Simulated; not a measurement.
Single-point calculation, with input and output: C2H4CuNS

C2H4CuNS, multiplicity 9, computed with UKS wB97X/def2-mTZVP.

Some settings of this run were made unusual or wrong on purpose. The geometry comes from this level: PBE0-D4/def2-SVP. Figures and captions count atoms from 1; the log counts them from 0 in places.

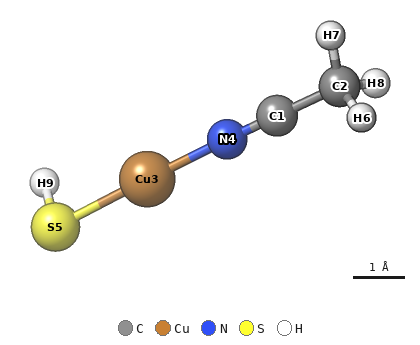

Figure 1. The input geometry (ball-and-stick view, seen at a tilt; atoms are numbered from 1 in the order of the input). Sticks mark near contacts. Bond lengths as drawn: Cu–N 1.86 Å, Cu–S 2.14 Å, C–C 1.45 Å, C–H 1.10 Å, C–N 1.16 Å and H–S 1.35 Å.

**Input**
```yaml
crystal:
  periodic: [false, false, false]
  atoms:
    - {symbol: C, position_ang: [0.111625, 0.049925, 0.854627]}
    - {symbol: C, position_ang: [0.134957, 0.068400, 2.301147]}
    - {symbol: Cu, position_ang: [0.108665, 0.042357, -2.160746]}
    - {symbol: N, position_ang: [0.095299, 0.036849, -0.301002]}
    - {symbol: S, position_ang: [0.171965, 0.075556, -4.302831]}
    - {symbol: H, position_ang: [1.037995, 0.588602, 2.652492]}
    - {symbol: H, position_ang: [0.140305, -0.959438, 2.692396]}
    - {symbol: H, position_ang: [-0.751300, 0.593838, 2.685847]}
    - {symbol: H, position_ang: [-1.049502, -0.496079, -4.421930]}
basis:
  gaussian: {orbitals: def2-mTZVP}
magnetization: {spin_polarized: true, initial_magnetization: 8}
hamiltonian: {xc: {name: wB97X}}
scf: {lower_state_search: full}
output: {forces: true}
```

Run on 2 threads of AMD EPYC, 15 GiB of memory available, shared host.

Launched with:
```bash
dft run in.yaml --threads 2 --pin off --events-out ev --progress --plain --max-ram 4352MiB
```

**Log**
```
Functional definition: wB97X
  name "wB97X"
  cite "Chai & Head-Gordon, J. Chem. Phys. 128, 084106 (2008) doi:10.1063/1.2834918"
  cite "Becke, J. Chem. Phys. 107, 8554 (1997) doi:10.1063/1.475007"
  parameter omega = 0.3/bohr
  parameter cx = 0.157706
  parameter cx1 = 0.726479
  parameter cx2 = 1.04760
  parameter cx3 = -5.70635
  parameter cx4 = 13.2794
  parameter css1 = -4.33879
  parameter css2 = 18.2308
  parameter css3 = -31.7430
  parameter css4 = 17.2901
  parameter cos1 = 2.37031
  parameter cos2 = -11.3995
  parameter cos3 = 6.58405
  parameter cos4 = -3.78132
  # The coefficients of nought are those of the uniform gas.
  exchange = spin_sum(e_x_unif_sr(omega)*poly(b97_u_x, 1 - cx, cx1, cx2, cx3, cx4)) + cx*exact_x_sr(omega)
      + exact_x_lr(omega)
  correlation = spin_sum(e_c_pw_same_spin*poly(b97_u_same, 1, css1, css2, css3, css4))
      + integral(e_c_pw_opposite_spin*poly(b97_u_opposite, 1, cos1, cos2, cos3, cos4))
1210 factors; integrals over basis functions are off by at most 1.1e-3 eV
293 factors; integrals over basis functions are off by at most 8.0e-6 eV
mean field evaluation 1: about -59031.6725 eV, gradient 9.6e1 eV
mean field evaluation 2: about -59031.9315 eV, gradient 9.6e1 eV
mean field evaluation 4: about -59045.5188 eV, gradient 1.3e2 eV
mean field evaluation 8: about -59082.3318 eV, gradient 1.7e1 eV
mean field evaluation 16: about -59083.6706 eV, gradient 2.9e-1 eV
mean field evaluation 32: about -59083.7077 eV, gradient 1.7e-2 eV
mean field evaluation 64: about -59083.7078 eV, gradient 2.5e-5 eV
mean field evaluation 96: about -59068.5678 eV, gradient 2.7e1 eV
mean field evaluation 128: about -59074.1416 eV, gradient 7.8e0 eV
mean field evaluation 160: about -58950.1195 eV, gradient 1.6e2 eV
mean field evaluation 192: about -58956.5681 eV, gradient 1.6e2 eV
mean field evaluation 224: about -58939.2037 eV, gradient 1.6e2 eV
mean field evaluation 256: about -59082.1090 eV, gradient 1.5e1 eV
mean field evaluation 288: about -59083.7078 eV, gradient 2.7e-3 eV
mean field evaluation 320: about -59083.5875 eV, gradient 5.7e-1 eV
mean field evaluation 352: about -59083.7077 eV, gradient 1.9e-2 eV
mean field evaluation 384: about -59083.7078 eV, gradient 3.6e-5 eV
mean field evaluation 416: about -59083.4350 eV, gradient 9.0e-1 eV
mean field evaluation 448: about -59083.7078 eV, gradient 3.8e-4 eV
mean field evaluation 480: about -59083.6539 eV, gradient 1.2e0 eV
mean field evaluation 512: about -59083.5219 eV, gradient 2.3e-1 eV
mean field evaluation 544: about -59083.4880 eV, gradient 1.5e-1 eV
mean field -59083.70775142 eV, -2171.2862114891 hartree, gradient 2.5e-5 eV, S^2 20.028972; 14 other end points of the search recorded, 0 dependent functions left out
the calculation of the forces begins
reference -59083.70774046 eV, -2171.2862110863 hartree; 38, 30 occupied and 86, 94 virtual orbitals, 1210 factors
Total energy: -59083.70774046 eV, -2171.2862110863 hartree
Atom 0 at     0.111625     0.049925     0.854627 Å, force     0.321140     0.282049    30.575649 eV/Å
Atom 1 at     0.134957     0.068400     2.301147 Å, force     0.040863     0.022105    -1.729487 eV/Å
Atom 2 at     0.108665     0.042357    -2.160746 Å, force    -0.095933    -0.058654     0.290830 eV/Å
Atom 3 at     0.095299     0.036849    -0.301002 Å, force    -0.230074    -0.238305   -27.589128 eV/Å
Atom 4 at     0.171965     0.075556    -4.302831 Å, force     5.820054     2.730929    -1.682624 eV/Å
Atom 5 at     1.037995     0.588602     2.652492 Å, force     0.008815     0.004266     0.412401 eV/Å
Atom 6 at     0.140305    -0.959438     2.692396 Å, force    -0.001107     0.005339     0.369980 eV/Å
Atom 7 at    -0.751300     0.593838     2.685847 Å, force     0.001650    -0.003254     0.373149 eV/Å
Atom 8 at    -1.049502    -0.496079    -4.421930 Å, force    -5.865408    -2.744476    -1.020769 eV/Å
Dipole moment:     0.243944     0.117928     1.321184 e Å
```

**Outcome**

| quantity | value |
| --- | --- |
| outcome | converged |
| total energy | −59083.7077 eV |
| ⟨S²⟩ | 20.029 |
| SCF solution under orbital rotations | stable |
| largest force (length of the vector) | 30.579 eV/Å |
| dipole moment | 6.48 D |
| wall time | 58 s (CPU time 1.9 min) |
| peak memory | 0.93 GiB |

**Diagnosis**

This input holds a deliberate fault: spin. The program still converged; that alone doesn't make its numbers results for the intended system.
